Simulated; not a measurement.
# NbVTe2N2 (model structure): convergence and level of theory in optics, part 2 of 2

Settings are changed, step by step, from a base run on NbVTe2N2 (model structure). The structure is a model built here, which may or may not match a known phase.

DFT, PBE+U, plane-wave PAW, default files, scalar-relativistic, independent-particle optical response without local fields.

So far. Step 4 (Functional PBEsol): The strongest peak goes from 4.12 to 4.16 eV, at about the same cost.

## Step 6: Functional r2SCAN

The geometry of step 3 again, with the functional and the cutoff changed.

One rung up from the GGA: a meta-GGA.

This step: DFT, r2SCAN+U, plane-wave PAW, default files, scalar-relativistic, independent-particle optical response without local fields.

The input, input.yaml:

```yaml
crystal:
  lattice:
    - [3.5260141547, 0.0, 0.0]
    - [0.0, 3.5260141547, 0.0]
    - [0.0, 0.0, 35.155035115]
  atoms:
    - { symbol: Te, position: [0.0, 0.0, 0.223620469] }
    - { symbol: Te, position: [0.5, 0.5, 0.3967386719] }
    - { symbol: Nb, position: [0.5, 0.5, 0.2812456934] }
    - { symbol: V, position: [0.0, 0.0, 0.3376124329], spin: 2.0 }
    - { symbol: "N", position: [0.5, 0.0, 0.3085888179] }
    - { symbol: "N", position: [0.0, 0.5, 0.3085888179] }
  periodic: [true, true, false]
magnetization:
  spin_polarized: true
kpoints:
  mp_grid: { grid: [10, 10, 1] }
scf:
  occupations: { method: fermi_dirac, width: 0.1 }
hamiltonian:
  xc: r2scan
  pseudopotentials: { kind: paw }
  hubbard: [{ species: V, l: d, u_eff: 3.25 }]
output:
  optics:
    e_range: [0, 12]
    de: 0.05
    sigma: 0.1
    drude_damping: 0.05
    nscf_kmesh: { grid: [14, 14, 1] }
    bands: { spectra_wanted_up_to: 12 }
```

Total energies of two functionals don't compare. The cutoff isn't typed and follows the default for these files.

Command:

```console
$ dft run input.yaml --threads 4 --pin off --max-ram 8192MiB --backend cpu --events-out ev --progress --plain --runs-dir out
```

Numbers of over 12 decimals in the logs are rounded to 6 here.

Output:

```text
[...]
Crystal: 6 atoms, lattice volume = 437.075 Å³
Basis set: ecut = 500 eV, 11201 PW (Γ), exchange–correlation on 108×108×1080 points (64 copies of the dense FFT grid, shifted against one another)
Bands: 42, of which v1, the nominal top of the filled ones, is band 34 counted from 1 (33 counted from 0)
[...]
k-points: 21 of 100
[...]
SCF 1 converged in 28 iterations: F = -22240.916272 eV  dr2 = 1.40e-12
[...]
SCF converged after 28 iterations
Magnetization: 1.8599 μB (34.9299 up, 33.0701 down)
[...]
Free energy (F): -22240.916272 eV
[...]
Fermi energy:    -5.392246 eV
[...]
(head of the table of spectra)
# intraband_term = drude
# n_periodic_directions = 2
[...]
# eps1_interband_at_0_completed(xx yy zz) = 43.395790 43.395790 4.267597
# k_sum = mesh_cells
# eps2_relative_error = 0.0011
# drude_weight_relative_error = 0.0091
# eps1_interband_at_0_relative_error = 0.0050
# f_sum_interband_n_eff(xx yy zz) = 37.682269 37.682269 40.309016
# f_sum_interband_n_eff_momentum_only(xx yy zz) = 26.431251 26.431251 28.394984
# fermi_ev = -5.411793
# fermi_mp_grid = 14 14 1
# fermi_mp_shift = 0 0 0
# occupation_method = fermi_dirac
# smearing_width_ev = 1e-1
# drude_damping_ev = 5e-2
[...]
# drude_plasma_energy_ev(xx yy zz) = 3.422624 3.422624 0.000000
# f_sum_intraband_n_eff(xx yy zz) = 3.713295 3.713295 0.000000
# f_sum_n_eff(xx yy zz) = 41.395564 41.395564 40.309016 of n_electrons = 68.000000
```

The job ended after 14 min (4 threads of Arm Neoverse V2, shared host; peak memory 6 GiB; 52 min of CPU time).

Numbers from this step:

| Property | Result |
| --- | --- |
| magnetization | 1.860 μB |
| absolute magnetization | 2.523 μB |
| site moments | -0.001920, -0.1108, 0.06630, 1.591, -0.08035, -0.08035 μB |
| strongest absorbance peak | 4.466 eV |
| peak absorbance | 19.51 % |
| bands summed | 113 |
| spectra valid up to | 20.99 eV |
| electrons in the f-sum | 41.40 |

The runs together. Table of absorbance of the free sheet by photon energy; read off at these points:

| photon energy (eV) | base run (%) | functional r2SCAN (%) |
| --- | --- | --- |
| 0.50 | 5.46 | 5.17 |
| 1.00 | 4.09 | 2.61 |
| 1.50 | 8.02 | 4.48 |
| 2.00 | 8.05 | 6.72 |
| 2.50 | 10.3 | 6.99 |
| 3.00 | 16.7 | 14.3 |
| 3.50 | 15.2 | 15.8 |
| 4.00 | 17.8 | 15.5 |
| 4.10 | 19.2 | 16.4 |
| 4.50 | 16.4 | 19.4 |
| 5.00 | 12.4 | 15.4 |
| 5.50 | 12.8 | 12.2 |
| 6.00 | 13.7 | 13.6 |
| 6.50 | 12.6 | 12.8 |
| 7.00 | 14.5 | 14.8 |
| 7.35 | 16.1 | 13.9 |
| 7.50 | 15.2 | 13.3 |
| 8.00 | 15.6 | 17.3 |
| 8.15 | 16.5 | 15.1 |
| 8.50 | 14.3 | 16.9 |
| 9.00 | 14.7 | 13.9 |
| 9.10 | 15.3 | 13.3 |
| 9.50 | 9.95 | 13.5 |
| 10.00 | 9.17 | 12.2 |
| 10.50 | 7.37 | 9.16 |
| 11.00 | 6.62 | 8.38 |
| 11.50 | 7.01 | 7.07 |
| 12.00 | 7.32 | 7.08 |

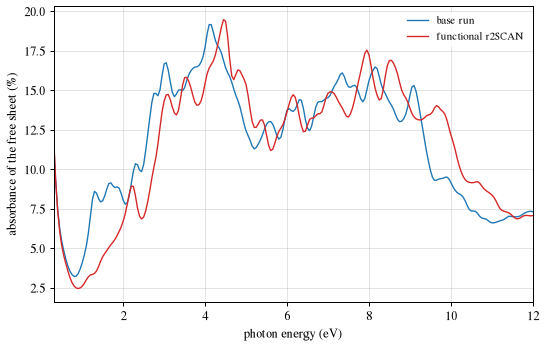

Absorbance of the free sheet against photon energy.

The strongest peak goes from 4.12 to 4.47 eV, at 1.6 times the base run's time.

## Step 7: Sum at the mesh points, 14×14×1

Without k·p interpolation the sum runs over the mesh points alone, as most programs do it; it is cheaper and noisier.

This step: DFT, PBE+U, plane-wave PAW, default files, scalar-relativistic, independent-particle optical response without local fields.

Changes to input.yaml since step 6:

```diff
@@ -20,3 +20,3 @@
 hamiltonian:
-  xc: r2scan
+  xc: pbe
   pseudopotentials: { kind: paw }
@@ -30,2 +30,3 @@
     nscf_kmesh: { grid: [14, 14, 1] }
+    kdotp_interpolation: "off"
     bands: { spectra_wanted_up_to: 12 }
```

Output:

```text
[...]
Crystal: 6 atoms, lattice volume = 437.075 Å³
Basis set: ecut = 420 eV, 8529 PW (Γ)
Bands: 42, of which v1, the nominal top of the filled ones, is band 34 counted from 1 (33 counted from 0)
[...]
k-points: 21 of 100
[...]
SCF 1 converged in 35 iterations: F = -22192.363864 eV  dr2 = 5.44e-12
[...]
SCF converged after 35 iterations
Magnetization: 1.7744 μB (34.8872 up, 33.1128 down)
[...]
Free energy (F): -22192.363864 eV
[...]
Fermi energy:    -5.118391 eV
[...]
(head of the table of spectra)
# intraband_term = drude
# n_periodic_directions = 2
[...]
# eps1_interband_at_0_completed(xx yy zz) = 78.090028 78.090028 4.784147
# k_sum = mesh_points (output.optics.kdotp_interpolation: off)
# f_sum_interband_n_eff(xx yy zz) = 37.293394 37.293394 39.325450
# f_sum_interband_n_eff_momentum_only(xx yy zz) = 28.453729 28.453729 30.228935
# fermi_ev = -5.132661
# fermi_mp_grid = 14 14 1
# fermi_mp_shift = 0 0 0
# occupation_method = fermi_dirac
# smearing_width_ev = 1e-1
# intraband_participation_number = 70.139625 of 196 mesh points
# intraband_mesh_spread = 0.689586
# drude_damping_ev = 5e-2
[...]
# drude_plasma_energy_ev(xx yy zz) = 3.059832 3.059832 0.000000
# intraband_mesh_error_estimate(xx yy zz lowest highest) = -0.019409 -0.019409 none -0.019409 -0.019409
# f_sum_intraband_n_eff(xx yy zz) = 2.967810 2.967810 0.000000
# f_sum_n_eff(xx yy zz) = 40.261203 40.261203 39.325450 of n_electrons = 68.000000
```

Run time: 4.6 min. Hardware: 4 threads; peak memory 4.3 GiB; 18 min of CPU time.

Numbers from this step:

```
magnetization          : 1.774 μB
absolute magnetization : 2.491 μB
site moments           : -1.72e-4, -0.1354, 0.07238, 1.506, -0.07819, -0.07819 μB
bands summed           : 116
spectra valid up to    : 20.69 eV
electrons in the f-sum : 40.26
```

The sum runs over mesh points 0.13 Å⁻¹ apart with no interpolation, so peaks are partly noise of the mesh, and the Drude plasma energy, a sum over the Fermi surface, isn't converged.

The absorbance of the free sheet has structure finer than the step of the table below, so its rows give means over 0.5 eV, whole bins alone (the curve runs from 0.3 to 12 eV). Peaks (eV: height): base run 3.05: 16.8, 4.10: 19.2, 6.30: 14.4, 8.15: 16.5, 9.10: 15.3; sum at the mesh points, 14×14×1 1.25: 9.07, 1.95: 10.7, 3.00: 17.9, 4.10: 19.5, 7.35: 16.9, 9.10: 15.9, 11.75: 9.51.

The runs together. Absorbance of the free sheet against photon energy; means over each step:

```
photon energy (eV)  base run (%)  sum at the mesh points, 14×14×1 (%)
               1.0          4.61                                 4.67
               1.5          8.51                                 7.59
               2.0          8.57                                 8.65
               2.5          11.4                                 11.5
               3.0          15.5                                 15.5
               3.5          15.5                                 15.6
               4.0          17.8                                 17.8
               4.5          16.5                                 16.7
               5.0          12.7                                 12.4
               5.5          12.4                                 12.5
               6.0          13.2                                 13.2
               6.5          13.5                                 13.5
               7.0          14.7                                 14.6
               7.5          15.5                                 15.8
               8.0          15.4                                 15.0
               8.5          14.3                                 13.9
               9.0          14.2                                 14.2
               9.5          10.5                                 11.8
              10.0          9.05                                 9.01
              10.5          7.54                                 6.89
              11.0          6.74                                 5.78
              11.5          6.99                                 7.37
```

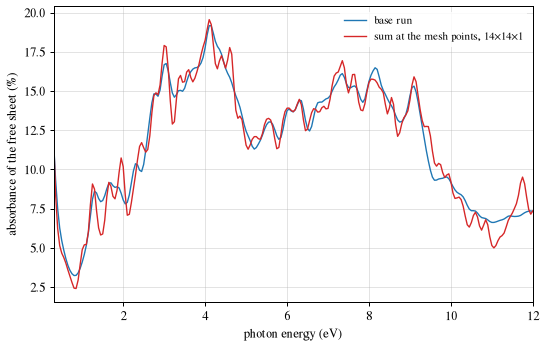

Absorbance of the free sheet against photon energy.

## Step 8: Outcome

| Item | Value |
| --- | --- |
| strongest absorbance peak | 4.12 eV |
| peak absorbance | 19.2 % |

What this shows: In the base run the highest peak of the absorbance, the carriers’ rise at the lowest energies apart, is 19.2 % of normally incident light, at 4.12 eV (E ∥ x, up to 12 eV). The carriers' damping of 0.05 eV is typed, not computed; it shapes the response at the lowest energies. Spin-orbit coupling is left out although heavy atoms are present. The magnetic state comes from one start and need not be the lowest. In the base run the cell is 35.2 Å high, and the in-plane polarisability is (ε − 1) times that height over 4π; a run in another cell uses its own height. The Fermi-Dirac width of 0.1 eV acts as an electron temperature of 1200 K in the carriers' term. Besides steps told in other documents, this task had 1 step that ran out of time; those not told in a step above aren't shown.

[Logs are printed without paths, hosts, clocks, repeated set-up lines and the standing remarks that a program may print on its own settings, such as how far it seeks lower states.]

[Hosts, paths, dates, database ids (printed as entryN), source tags and the programs' standing remarks are cut or masked in the printed files.]
